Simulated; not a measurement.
**Run report: C₁₂H, single-point calculation (part 1 of 2)**

C₁₂H (slab, 13 atoms in the cell), computed with DFT, PBEsol, dispersion d4, plane waves, PAW, spin-polarised.

The structure derives from an entry of the Crystallography Open Database. Figures and captions count atoms from 1; the log counts them from 0 in places.

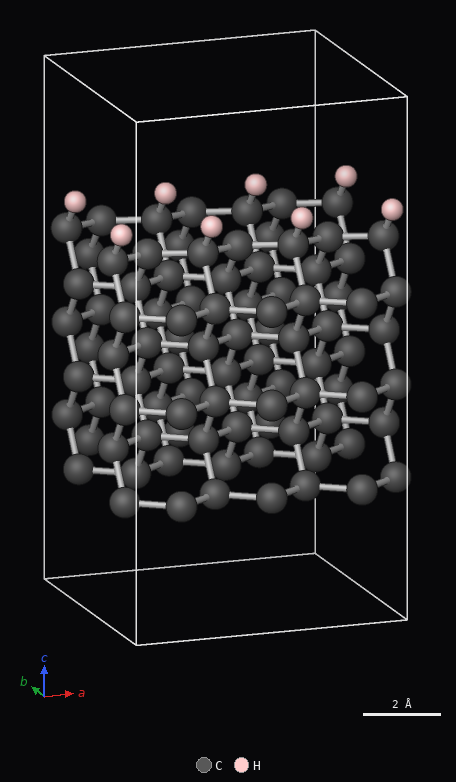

The input geometry (ball-and-stick view of the 3 × 2 repeat of the cell, with the vacuum cut short, seen slightly off an axis).

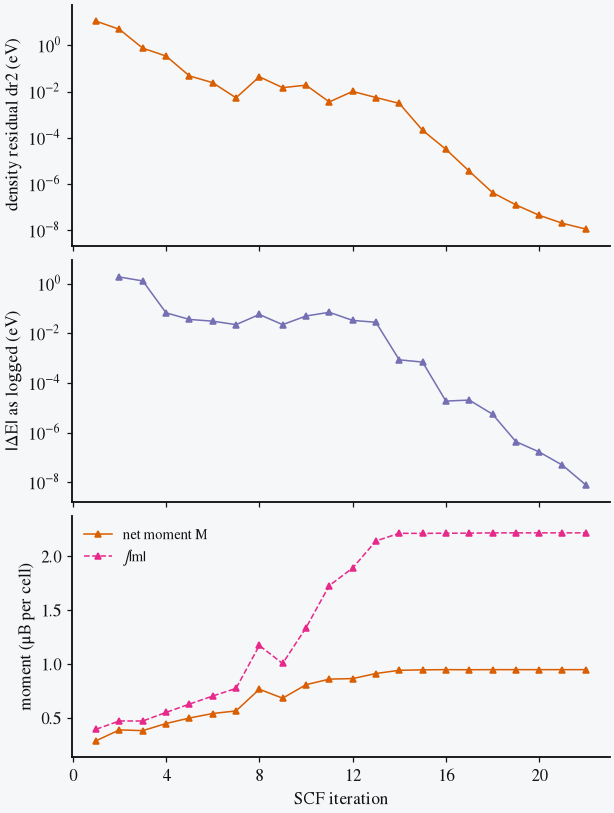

Convergence of the self-consistent field: density residual dr2, size of the energy change and magnetic moment against the SCF iteration. The residual falls unevenly and jumps up by a factor of two or more 2 times on the way down. The net moment goes from 0.3 to 0.9 μB per cell.

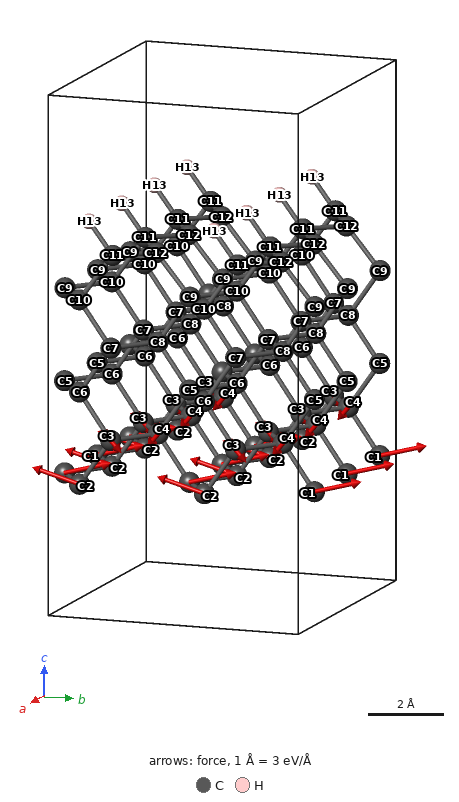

Forces on the atoms as red arrows (ball-and-stick view of the 3 × 2 repeat of the cell, with the vacuum cut short, seen slightly off an axis; atoms are numbered from 1 in the order of the input); the smallest are left out. The largest act on C2 (4.19 eV/Å); C1 (4.17 eV/Å); C4 (1.47 eV/Å); C3 (1.35 eV/Å). The geometry is not a stationary point of this energy.

The input that produced these results follows, with the program's output.

## The input
```yaml
crystal:
  lattice:
    - [2.5129226041, 0.0, 0.0]
    - [0.0, 3.5538092279, 0.0]
    - [0.0, 0.0, 25.2823065103]
  atoms:
    - { symbol: C, position: [0.5, 0.0, 0.3362035025] }
    - { symbol: C, position: [0.0, 0.25, 0.3362035025] }
    - { symbol: C, position: [0.0, 0.5, 0.3859007602] }
    - { symbol: C, position: [0.5, 0.75, 0.3859007602] }
    - { symbol: C, position: [0.5, 0.0, 0.4355980179] }
    - { symbol: C, position: [0.0, 0.25, 0.4355980179] }
    - { symbol: C, position: [0.0, 0.5005005202, 0.4855124691] }
    - { symbol: C, position: [0.5, 0.7494010685, 0.4849604786] }
    - { symbol: C, position: [0.5, 0.0032823819, 0.5358224617] }
    - { symbol: C, position: [0.0, 0.2486636285, 0.5350433234] }
    - { symbol: C, position: [0.0, 0.5151415522, 0.5855930687] }
    - { symbol: C, position: [0.5, 0.7349937236, 0.5811313197] }
    - { symbol: H, position: [0.0, 0.3267386836, 0.6204712847], spin: 1.0 }
basis:
  ecutwfc: 420
kpoints:
  mp_grid: { grid: [11, 8, 1] }
hamiltonian:
  xc: pbesol
  dispersion: d4
scf:
  occupations: { method: gaussian, width: 0.05 }
output:
  forces: true
  eigenvalues: true
magnetization:
  spin_polarized: true
efield:
  axis: 3
  dipole_correction: true
  ramp_width: 0.04
```

Launch command:
```bash
dft run input.yaml --threads 1 --pin off --max-ram 2560MiB --backend cpu --events-out ev --progress --plain --runs-dir out
```

## The program's output
```
Engine: dft, x86_64-unknown-linux-gnu
Pseudopotentials: kind: paw
Pseudopotential: C, paw, valence charge 4, recommended cutoff 420 eV (normal), C.paw
Pseudopotential: H, paw, valence charge 1, recommended cutoff 420 eV (normal), H.paw
Functional definition: PBEsol
  exchange = pbesol_x
  correlation = pbesol_c
Crystal: 13 atoms, lattice volume = 225.782 Å³
Basis set: ecut = 420 eV, 4403 PW (Γ), exchange–correlation on 36×48×360 points (8 copies of the dense FFT grid, shifted against one another)
Bands: 38, of which v1, the nominal top of the filled ones, is band 25 counted from 1 (24 counted from 0)
Symmetry: 2 space group operations
k-points: 30 of 88 (time reversal used)
Non-local potential: C, projectors of the file, l = 0: 2, l = 1: 2, l = 2: 1
Non-local potential: H, projectors of the file, l = 0: 2, l = 1: 1
PAW form: soft (Blöchl's): semilocal exchange-correlation on the pseudo side does not see the compensation charge
PAW frozen core: C, regenerated for the run's functional, and the local potential with it (the file was generated under x = pbe(κ = 0.804, μ = 0.2195149727645171), c = pbe(β = 0.06672455060314922))
PAW one-centre angular grid: C, 110 points (default); XC on 64 Gauss nodes
PAW one-centre angular grid: H, 110 points (default); XC on 64 Gauss nodes
Initial density: superposition of atomic densities (neutral atoms: chi_scale 0, normalization atom)
Starting moments: Σ|m| = 1 μB on 1 of 13 sites
Initial wavefunctions: pseudopotential atomic-orbital guess
Functional: x = pbesol(κ = 0.804, μ = 0.12345679012345678), c = pbesol(β = 0.046)
```

The run behind this (13 atoms in its input) took 93 s on one thread of Intel Xeon Platinum 8259CL (Skylake/Cascade Lake), with a peak memory of 0.69 GiB. The host was shared, and the program was a development build.
